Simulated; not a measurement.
# C8H8O: a spread of methods and bases

Aim: run C8H8O under a spread of inputs, and see what each costs and gives.

The runs use an electronic-structure code, Gaussian basis; the settings change from run to run.

## 1. The molecule

An earlier PBE0-D4 in a triple-zeta def2 set relaxation fixed the geometry.

SMILES `c1ccc2c(c1)COC2`, 17 atoms, charge 0, spin multiplicity 1.

Atoms are counted from 1 here; the program's logs count them from 0.

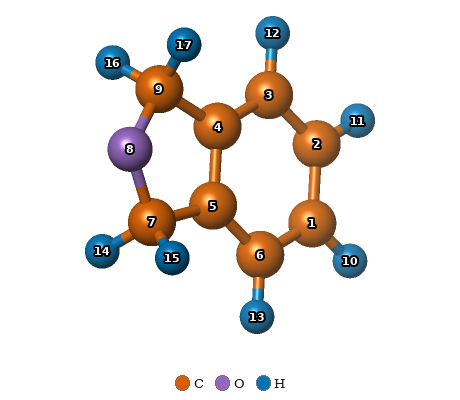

The geometry (carbon orange, oxygen purple, hydrogen blue); atoms are numbered from 1 in the order of the file.

## 2. rPW86-PBE/cc-pVTZ

This run has coordinates scaled by 1.25, rVV10 dispersion, the search for lower states set to light.

in.yaml

```yaml
crystal:
  periodic: [false, false, false]
  atoms:
    - {symbol: C, position_ang: [2.160000, 0.789789, -1.573196]}
    - {symbol: C, position_ang: [2.750219, -0.286714, -0.344094]}
    - {symbol: C, position_ang: [1.663460, -0.981078, 0.818086]}
    - {symbol: C, position_ang: [-0.016444, -0.582596, 0.721343]}
    - {symbol: C, position_ang: [-0.604772, 0.490304, -0.503864]}
    - {symbol: C, position_ang: [0.472990, 1.189937, -1.661089]}
    - {symbol: C, position_ang: [-2.448046, 0.696345, -0.275960]}
    - {symbol: O, position_ang: [-2.898411, -0.479568, 0.971830]}
    - {symbol: C, position_ang: [-1.456965, -1.110977, 1.788003]}
    - {symbol: H, position_ang: [3.024190, 1.318461, -2.472873]}
    - {symbol: H, position_ang: [4.070082, -0.588814, -0.294762]}
    - {symbol: H, position_ang: [2.129518, -1.820444, 1.775502]}
    - {symbol: H, position_ang: [0.017594, 2.030219, -2.622824]}
    - {symbol: H, position_ang: [-2.766079, 1.971498, 0.129131]}
    - {symbol: H, position_ang: [-3.163642, 0.427835, -1.411830]}
    - {symbol: H, position_ang: [-1.359454, -0.593601, 3.058462]}
    - {symbol: H, position_ang: [-1.574253, -2.470571, 1.898135]}
basis:
  gaussian: {orbitals: cc-pVTZ}
hamiltonian: {xc: {name: rPW86-PBE}, dispersion: rvv10}
scf: {lower_state_search: light}
output: {forces: true}
```

Command:

```
> dft run in.yaml --threads 2 --pin off --events-out ev --progress --plain --max-ram 32768MiB --backend cuda --devices 0, --max-vram 18GiB
```

Standard output:

```text
Functional definition: rPW86-PBE+rVV10
  name "rPW86-PBE+rVV10"
  cite "Murray, Lee & Langreth, J. Chem. Theory Comput. 5, 2754 (2009) doi:10.1021/ct900365q"
  cite "Perdew, Burke & Ernzerhof, Phys. Rev. Lett. 77, 3865 (1996) doi:10.1103/PhysRevLett.77.3865"
  cite "Vydrov & Van Voorhis, J. Chem. Phys. 133, 244103 (2010) doi:10.1063/1.3521275"
  cite "Sabatini, Gorni & de Gironcoli, Phys. Rev. B 87, 041108(R) (2013) doi:10.1103/PhysRevB.87.041108"
  parent "pbe"
  exchange = rpw86_x
  correlation = pbe_c + rvv10(6.3, 0.0093)
1959 factors; their error is unknown
mean field evaluation 1: about -10465.3475 eV, gradient 5.8e1 eV
mean field evaluation 2: about -10430.9594 eV, gradient 1.3e2 eV
mean field evaluation 4: about -10473.9721 eV, gradient 7.1e0 eV
mean field evaluation 8: about -10474.1389 eV, gradient 4.8e-1 eV
mean field evaluation 16: about -10474.0988 eV, gradient 8.0e-3 eV
mean field -10474.09879966 eV, -384.9160312883 hartree, gradient 7.5e-5 eV, S^2 0.000000; 0 other end points of the search recorded, 0 dependent functions left out
the calculation of the forces begins
reference -10474.09895616 eV, -384.9160370395 hartree; 32, 32 occupied and 350, 350 virtual orbitals, 1959 factors
Total energy: -10474.09895616 eV, -384.9160370395 hartree
Atom 0 at     2.160000     0.789789    -1.573196 Å, force    -1.237745    -0.837014     1.361604 eV/Å
Atom 1 at     2.750219    -0.286714    -0.344094 Å, force    -1.958635     0.480605    -0.138830 eV/Å
Atom 2 at     1.663460    -0.981078     0.818086 Å, force    -0.705697     1.240639    -1.436070 eV/Å
Atom 3 at    -0.016444    -0.582596     0.721343 Å, force     0.706668     1.407172    -1.924964 eV/Å
Atom 4 at    -0.604772     0.490304    -0.503864 Å, force     2.061452    -1.064015     0.896242 eV/Å
Atom 5 at     0.472990     1.189937    -1.661089 Å, force     0.669686    -1.270132     1.427523 eV/Å
Atom 6 at    -2.448046     0.696345    -0.275960 Å, force     0.293175     0.303741    -0.216500 eV/Å
Atom 7 at    -2.898411    -0.479568     0.971830 Å, force     3.830252     1.073760    -0.898988 eV/Å
Atom 8 at    -1.456965    -1.110977     1.788003 Å, force     0.457473     0.003924     0.125505 eV/Å
Atom 9 at     3.024190     1.318461    -2.472873 Å, force    -2.862940    -1.741246     2.966755 eV/Å
Atom 10 at     4.070082    -0.588814    -0.294762 Å, force    -4.361626     0.991141    -0.154484 eV/Å
Atom 11 at     2.129518    -1.820444     1.775502 Å, force    -1.552370     2.775294    -3.164128 eV/Å
Atom 12 at     0.017594     2.030219    -2.622824 Å, force     1.496343    -2.781383     3.185707 eV/Å
Atom 13 at    -2.766079     1.971498     0.129131 Å, force     1.057005    -4.039787    -1.018270 eV/Å
Atom 14 at    -3.163642     0.427835    -1.411830 Å, force     2.276937     0.553651     3.652068 eV/Å
Atom 15 at    -1.359454    -0.593601     3.058462 Å, force    -0.398359    -1.385799    -4.049048 eV/Å
Atom 16 at    -1.574253    -2.470571     1.898135 Å, force     0.228381     4.289449    -0.614122 eV/Å
Dipole moment:     0.303416     0.089845    -0.067020 e Å
```

Wall time 11 s (1 × H100 (card shared with other runs) with 2 threads of AMD EPYC 7R13, shared host); peak host memory 0.95 GiB.

Largest force 4.486 eV/Å, dipole 1.55 D.

## 3. B3LYP5/def2-mTZVP

in.yaml

```yaml
crystal:
  periodic: [false, false, false]
  atoms:
    - {symbol: C, position_ang: [1.728000, 0.631831, -1.258557]}
    - {symbol: C, position_ang: [2.200175, -0.229371, -0.275275]}
    - {symbol: C, position_ang: [1.330768, -0.784863, 0.654469]}
    - {symbol: C, position_ang: [-0.013155, -0.466077, 0.577074]}
    - {symbol: C, position_ang: [-0.483817, 0.392243, -0.403092]}
    - {symbol: C, position_ang: [0.378392, 0.951949, -1.328872]}
    - {symbol: C, position_ang: [-1.958437, 0.557076, -0.220768]}
    - {symbol: O, position_ang: [-2.318729, -0.383654, 0.777464]}
    - {symbol: C, position_ang: [-1.165572, -0.888782, 1.430403]}
    - {symbol: H, position_ang: [2.419352, 1.054769, -1.978298]}
    - {symbol: H, position_ang: [3.256066, -0.471051, -0.235810]}
    - {symbol: H, position_ang: [1.703614, -1.456355, 1.420402]}
    - {symbol: H, position_ang: [0.014075, 1.624175, -2.098259]}
    - {symbol: H, position_ang: [-2.212863, 1.577198, 0.103305]}
    - {symbol: H, position_ang: [-2.530913, 0.342268, -1.129464]}
    - {symbol: H, position_ang: [-1.087564, -0.474881, 2.446770]}
    - {symbol: H, position_ang: [-1.259403, -1.976457, 1.518508]}
basis:
  gaussian: {orbitals: def2-mTZVP}
hamiltonian: {xc: {name: B3LYP5}}
```

Command:

```
> dft run in.yaml --threads 2 --pin off --events-out ev --progress --plain --max-ram 32768MiB --backend cpu
```

Standard output:

```text
Functional definition: B3LYP5
  name "B3LYP5"
  cite "Stephens, Devlin, Chabalowski & Frisch, J. Phys. Chem. 98, 11623 (1994) doi:10.1021/j100096a001"
  cite "Becke, Phys. Rev. A 38, 3098 (1988) doi:10.1103/PhysRevA.38.3098"
  cite "Lee, Yang & Parr, Phys. Rev. B 37, 785 (1988) doi:10.1103/PhysRevB.37.785"
  cite "Vosko, Wilk & Nusair, Can. J. Phys. 58, 1200 (1980) doi:10.1139/p80-159"
  parameter a0 = 0.2
  parameter ax = 0.72
  parameter ac = 0.81
  exchange = (1 - a0 - ax)*slater_x + ax*b88_x + a0*exact_x
  correlation = (1 - ac)*vwn5_c + ac*lyp_c
1976 factors; their error is unknown
mean field evaluation 1: about -10456.9831 eV, gradient 7.3e1 eV
mean field evaluation 2: about -10451.3929 eV, gradient 8.8e1 eV
mean field evaluation 4: about -10469.7302 eV, gradient 6.5e0 eV
mean field evaluation 8: about -10469.8134 eV, gradient 1.8e-1 eV
mean field evaluation 16: about -10469.7522 eV, gradient 2.9e-4 eV
mean field -10469.75224360 eV, -384.7562982995 hartree, gradient 6.6e-5 eV, S^2 0.000000; 0 other end points of the search recorded, 0 dependent functions left out
reference -10469.75257300 eV, -384.7563104046 hartree; 32, 32 occupied and 168, 168 virtual orbitals, 1976 factors
Total energy: -10469.75257300 eV, -384.7563104046 hartree
```

Wall time 6 s (2 threads of AMD EPYC 7R13, shared host); peak memory 0.52 GiB.

## 4. wB97/def2-TZVPD

Options: a point charge of 2.00 e beside it.

in.yaml, as its differences from that of step 3:

```diff
@@ -21,3 +21,3 @@
 basis:
-  gaussian: {orbitals: def2-mTZVP}
-hamiltonian: {xc: {name: B3LYP5}}
+  gaussian: {orbitals: def2-TZVPD, point_charges: [{charge: 2.00, position_ang: [8.081, -0.670, 0.952]}]}
+hamiltonian: {xc: {name: wB97}}
```

Command:

```
> dft run in.yaml --threads 2 --pin off --events-out ev --progress --plain --max-ram 32768MiB --backend cuda --devices 0, --max-vram 18GiB
```

Standard output:

```text
Functional definition: wB97
  name "wB97"
  cite "Chai & Head-Gordon, J. Chem. Phys. 128, 084106 (2008) doi:10.1063/1.2834918"
  cite "Becke, J. Chem. Phys. 107, 8554 (1997) doi:10.1063/1.475007"
  parameter omega = 0.4/bohr
  parameter cx1 = 1.13116
  parameter cx2 = -2.74915
  parameter cx3 = 12.0900
  parameter cx4 = -5.71642
  parameter css1 = -2.55352
  parameter css2 = 11.8926
  parameter css3 = -26.9452
  parameter css4 = 17.0927
  parameter cos1 = 3.99051
  parameter cos2 = -17.0066
  parameter cos3 = 1.07292
  parameter cos4 = 8.88211
  # The coefficients of nought are those of the uniform gas.
  exchange = spin_sum(e_x_unif_sr(omega)*poly(b97_u_x, 1, cx1, cx2, cx3, cx4)) + exact_x_lr(omega)
  correlation = spin_sum(e_c_pw_same_spin*poly(b97_u_same, 1, css1, css2, css3, css4))
      + integral(e_c_pw_opposite_spin*poly(b97_u_opposite, 1, cos1, cos2, cos3, cos4))
1984 factors; their error is unknown
871 factors; integrals over basis functions are off by at most 3.4e-5 eV
mean field evaluation 1: about -10469.6138 eV, gradient 4.8e1 eV
mean field evaluation 2: about -10472.4710 eV, gradient 3.6e1 eV
mean field evaluation 4: about -10474.8580 eV, gradient 2.9e0 eV
mean field evaluation 8: about -10474.8800 eV, gradient 5.0e-2 eV
mean field evaluation 16: about -10474.7919 eV, gradient 6.7e-4 eV
mean field -10474.79194031 eV, -384.9415037376 hartree, gradient 4.8e-5 eV, S^2 0.000000; 0 other end points of the search recorded, 0 dependent functions left out
reference -10474.79192448 eV, -384.9415031557 hartree; 32, 32 occupied and 376, 376 virtual orbitals, 1984 factors
Total energy: -10474.79192448 eV, -384.9415031557 hartree
```

Wall time 8 s (1 × H100 (card shared with other runs) with 2 threads of AMD EPYC 7R13, shared host); peak host memory 0.99 GiB.

## 5. PBE/x2c-TZVPPall

This run has D3(BJ) with three-body dispersion.

in.yaml, as its differences from that of step 4:

```diff
@@ -21,3 +21,3 @@
 basis:
-  gaussian: {orbitals: def2-TZVPD, point_charges: [{charge: 2.00, position_ang: [8.081, -0.670, 0.952]}]}
-hamiltonian: {xc: {name: wB97}}
+  gaussian: {orbitals: x2c-TZVPPall}
+hamiltonian: {xc: {name: PBE}, dispersion: d3bjatm}
```

Launched as before.

Standard output:

```text
Functional definition: PBE
  name "PBE"
  cite "Perdew, Burke & Ernzerhof, Phys. Rev. Lett. 77, 3865 (1996) doi:10.1103/PhysRevLett.77.3865"
  parent pbe
  parameter kappa = 0.804
  parameter beta = 0.06672455060314922
  exchange = pbe_x(kappa = kappa, mu = beta*pi^2/3)
  correlation = pbe_c(beta = beta)
2063 factors; their error is unknown
mean field evaluation 1: about -10450.6806 eV, gradient 8.5e1 eV
mean field evaluation 2: about -10425.1001 eV, gradient 1.3e2 eV
mean field evaluation 4: about -10468.0175 eV, gradient 1.5e1 eV
mean field evaluation 8: about -10468.5299 eV, gradient 1.8e-1 eV
mean field evaluation 16: about -10468.4713 eV, gradient 4.7e-4 eV
mean field -10468.47126880 eV, -384.7092233436 hartree, gradient 5.0e-5 eV, S^2 0.000000; 0 other end points of the search recorded, 0 dependent functions left out
reference -10468.47132155 eV, -384.7092252821 hartree; 32, 32 occupied and 359, 359 virtual orbitals, 2063 factors
Total energy: -10468.95311940 eV, -384.7269310266 hartree
Relativity: scalar
```

It took 7 s on 1 × H100 (card shared with other runs) with 2 threads of AMD EPYC 7R13, shared host; peak host memory 0.89 GiB.

## 6. B2GP-PLYP/def2-TZVP

Set apart from the defaults: density fitting with cc-pVTZ-jkfit.

in.yaml, as its differences from that of step 5:

```diff
@@ -21,3 +21,4 @@
 basis:
-  gaussian: {orbitals: x2c-TZVPPall}
-hamiltonian: {xc: {name: PBE}, dispersion: d3bjatm}
+  gaussian: {orbitals: def2-TZVP, fitting: {mean_field: cc-pVTZ-jkfit}}
+hamiltonian: {xc: {name: B2GP-PLYP}}
+output: {forces: true}
```

Same command.

Standard output:

```text
Functional definition: B2GP-PLYP
  name "B2GP-PLYP"
  cite "Karton, Tarnopolsky, Lamère, Schatz & Martin, J. Phys. Chem. A 112, 12868 (2008) doi:10.1021/jp801805p"
  cite "Becke, Phys. Rev. A 38, 3098 (1988) doi:10.1103/PhysRevA.38.3098"
  cite "Lee, Yang & Parr, Phys. Rev. B 37, 785 (1988) doi:10.1103/PhysRevB.37.785"
  parameter a = 0.65
  parameter c = 0.36
  exchange = (1 - a)*b88_x + a*exact_x
  correlation = (1 - c)*lyp_c + c*(mp2_os + mp2_ss)
951 factors; integrals over basis functions are off by at most 6.5e-1 eV
mean field evaluation 1: about -10442.7740 eV, gradient 5.1e1 eV
mean field evaluation 2: about -10442.7746 eV, gradient 5.1e1 eV
mean field evaluation 4: about -10448.9530 eV, gradient 5.4e0 eV
mean field evaluation 8: about -10449.0136 eV, gradient 1.2e-1 eV
mean field evaluation 16: about -10449.0136 eV, gradient 4.9e-5 eV
mean field -10449.01360018 eV, -383.9941672108 hartree, gradient 8.9e-6 eV, S^2 0.000000; 0 other end points of the search recorded, 0 dependent functions left out
9 core orbitals not correlated: weight in the atoms' cores, before any rotation towards them, 1.000 or more for the frozen orbitals, at most 0.000 for the correlated occupied ones
reference -10449.01374984 eV, -383.9941727108 hartree; 23, 23 occupied and 295, 295 virtual orbitals, 951 factors
second order -46.31211974 eV of doubles, -0.00000000 eV of singles
the calculation of the forces begins
Total energy: -10465.68611295 eV, -384.6068707540 hartree
Atom 0 at     1.728000     0.631831    -1.258557 Å, force     0.144152     0.102759    -0.171009 eV/Å
Atom 1 at     2.200175    -0.229371    -0.275275 Å, force     0.236734    -0.063558     0.022497 eV/Å
Atom 2 at     1.330768    -0.784863     0.654469 Å, force     0.080216    -0.148731     0.171739 eV/Å
Atom 3 at    -0.013155    -0.466077     0.577074 Å, force    -0.003576     0.016002    -0.030117 eV/Å
Atom 4 at    -0.483817     0.392243    -0.403092 Å, force     0.018378    -0.024561     0.015527 eV/Å
Atom 5 at     0.378392     0.951949    -1.328872 Å, force    -0.083796     0.148665    -0.170169 eV/Å
Atom 6 at    -1.958437     0.557076    -0.220768 Å, force    -0.175184     0.304362    -0.249065 eV/Å
Atom 7 at    -2.318729    -0.383654     0.777464 Å, force    -0.223110    -0.069537     0.046273 eV/Å
Atom 8 at    -1.165572    -0.888782     1.430403 Å, force     0.113131    -0.221627     0.351329 eV/Å
Atom 9 at     2.419352     1.054769    -1.978298 Å, force    -0.072013    -0.044140     0.076087 eV/Å
Atom 10 at     3.256066    -0.471051    -0.235810 Å, force    -0.110626     0.025899    -0.004379 eV/Å
Atom 11 at     1.703614    -1.456355     1.420402 Å, force    -0.032592     0.064255    -0.076317 eV/Å
Atom 12 at     0.014075     1.624175    -2.098259 Å, force     0.038937    -0.064519     0.073084 eV/Å
Atom 13 at    -2.212863     1.577198     0.103305 Å, force     0.024895    -0.130739    -0.026274 eV/Å
Atom 14 at    -2.530913     0.342268    -1.129464 Å, force     0.064274     0.018654     0.111985 eV/Å
Atom 15 at    -1.087564    -0.474881     2.446770 Å, force    -0.023291    -0.042841    -0.126534 eV/Å
Atom 16 at    -1.259403    -1.976457     1.518508 Å, force     0.003471     0.129659    -0.014657 eV/Å
Dipole moment:     0.284981     0.077321    -0.069133 e Å
```

Wall time 9 s (1 × H100 (card shared with other runs) with 2 threads of AMD EPYC 7R13, shared host); peak host memory 1.4 GiB.

Largest force 0.431 eV/Å, dipole 1.46 D.

## 7. B97/STO-3G

Set apart from the defaults: atoms shaken by 0.08 Å, high accuracy.

in.yaml

```yaml
crystal:
  periodic: [false, false, false]
  atoms:
    - {symbol: C, position_ang: [1.667473, 0.556886, -1.125202]}
    - {symbol: C, position_ang: [2.178218, -0.252610, -0.187097]}
    - {symbol: C, position_ang: [1.447939, -0.682545, 0.665454]}
    - {symbol: C, position_ang: [0.150931, -0.528926, 0.651778]}
    - {symbol: C, position_ang: [-0.534044, 0.453713, -0.343154]}
    - {symbol: C, position_ang: [0.378557, 1.040350, -1.209098]}
    - {symbol: C, position_ang: [-1.827867, 0.549338, -0.246694]}
    - {symbol: O, position_ang: [-2.529242, -0.495458, 0.713102]}
    - {symbol: C, position_ang: [-1.026420, -0.916642, 1.318591]}
    - {symbol: H, position_ang: [2.493305, 1.068688, -1.908780]}
    - {symbol: H, position_ang: [3.171788, -0.355668, -0.153812]}
    - {symbol: H, position_ang: [1.806859, -1.460595, 1.403693]}
    - {symbol: H, position_ang: [0.000123, 1.729670, -2.053052]}
    - {symbol: H, position_ang: [-2.209107, 1.472568, 0.161332]}
    - {symbol: H, position_ang: [-2.387446, 0.399030, -1.068958]}
    - {symbol: H, position_ang: [-0.992381, -0.406003, 2.422652]}
    - {symbol: H, position_ang: [-1.376249, -1.902162, 1.492030]}
basis:
  gaussian: {orbitals: STO-3G}
hamiltonian: {xc: {name: B97}}
accuracy: high
output: {forces: true}
```

Command:

```
> dft run in.yaml --threads 2 --pin off --events-out ev --progress --plain --max-ram 32768MiB --backend cpu
```

Standard output:

```text
Functional definition: B97
  name "B97"
  cite "Becke, J. Chem. Phys. 107, 8554 (1997) doi:10.1063/1.475007"
  parameter cx = 0.1943
  parameter cx0 = 0.8094
  parameter cx1 = 0.5073
  parameter cx2 = 0.7481
  parameter css0 = 0.1737
  parameter css1 = 2.3487
  parameter css2 = -2.4868
  parameter cos0 = 0.9454
  parameter cos1 = 0.7471
  parameter cos2 = -4.5961
  exchange = spin_sum(e_x_unif_s*poly(b97_u_x, cx0, cx1, cx2)) + cx*exact_x
  correlation = spin_sum(e_c_pw_same_spin*poly(b97_u_same, css0, css1, css2))
      + integral(e_c_pw_opposite_spin*poly(b97_u_opposite, cos0, cos1, cos2))
1274 factors; integrals over basis functions are off by at most 4.8e-9 eV
mean field evaluation 1: about -10331.7913 eV, gradient 2.1e1 eV
mean field evaluation 2: about -10328.0740 eV, gradient 4.2e1 eV
mean field evaluation 4: about -10333.2028 eV, gradient 1.7e0 eV
mean field evaluation 8: about -10333.0845 eV, gradient 5.1e-2 eV
mean field evaluation 16: about -10333.0845 eV, gradient 1.1e-5 eV
mean field -10333.08446779 eV, -379.7338501752 hartree, gradient 4.9e-8 eV, S^2 0.000000; 0 other end points of the search recorded, 0 dependent functions left out
the calculation of the forces begins
reference -10333.08446959 eV, -379.7338502413 hartree; 32, 32 occupied and 21, 21 virtual orbitals, 1274 factors
Total energy: -10333.08446959 eV, -379.7338502413 hartree
Atom 0 at     1.667473     0.556886    -1.125202 Å, force     4.464033     5.493772    -6.830388 eV/Å
Atom 1 at     2.178218    -0.252610    -0.187097 Å, force     7.358380     5.950648    -9.956210 eV/Å
Atom 2 at     1.447939    -0.682545     0.665454 Å, force    -5.490211   -10.515022    14.353540 eV/Å
Atom 3 at     0.150931    -0.528926     0.651778 Å, force    -7.393343     5.044940    -5.505200 eV/Å
Atom 4 at    -0.534044     0.453713    -0.343154 Å, force    14.089943    -3.147471     1.044282 eV/Å
Atom 5 at     0.378557     1.040350    -1.209098 Å, force    -2.355029     0.937333    -2.018182 eV/Å
Atom 6 at    -1.827867     0.549338    -0.246694 Å, force   -11.856049     0.149282     5.073452 eV/Å
Atom 7 at    -2.529242    -0.495458     0.713102 Å, force     6.936142     1.030565    -0.276771 eV/Å
Atom 8 at    -1.026420    -0.916642     1.318591 Å, force    -7.108153     0.283910     7.183611 eV/Å
Atom 9 at     2.493305     1.068688    -1.908780 Å, force    -2.763726    -1.771367     2.399123 eV/Å
Atom 10 at     3.171788    -0.355668    -0.153812 Å, force     5.089972    -0.955582    -0.091882 eV/Å
Atom 11 at     1.806859    -1.460595     1.403693 Å, force    -0.008108     1.035286    -0.394816 eV/Å
Atom 12 at     0.000123     1.729670    -2.053052 Å, force     0.972107    -0.952558     1.400652 eV/Å
Atom 13 at    -2.209107     1.472568     0.161332 Å, force    -0.098861     1.749702     0.425010 eV/Å
Atom 14 at    -2.387446     0.399030    -1.068958 Å, force    -2.389942    -0.434107    -4.975092 eV/Å
Atom 15 at    -0.992381    -0.406003     2.422652 Å, force    -0.367843    -1.204481    -2.339188 eV/Å
Atom 16 at    -1.376249    -1.902162     1.492030 Å, force     0.920689    -2.694850     0.508059 eV/Å
Dipole moment:     0.172755     0.107967    -0.061693 e Å
```

Wall time 17 s (2 threads of AMD EPYC 7R13, shared host); peak memory 0.6 GiB.

Largest force 18.621 eV/Å, dipole 1.02 D.

(Continued in part 2 of 2.)
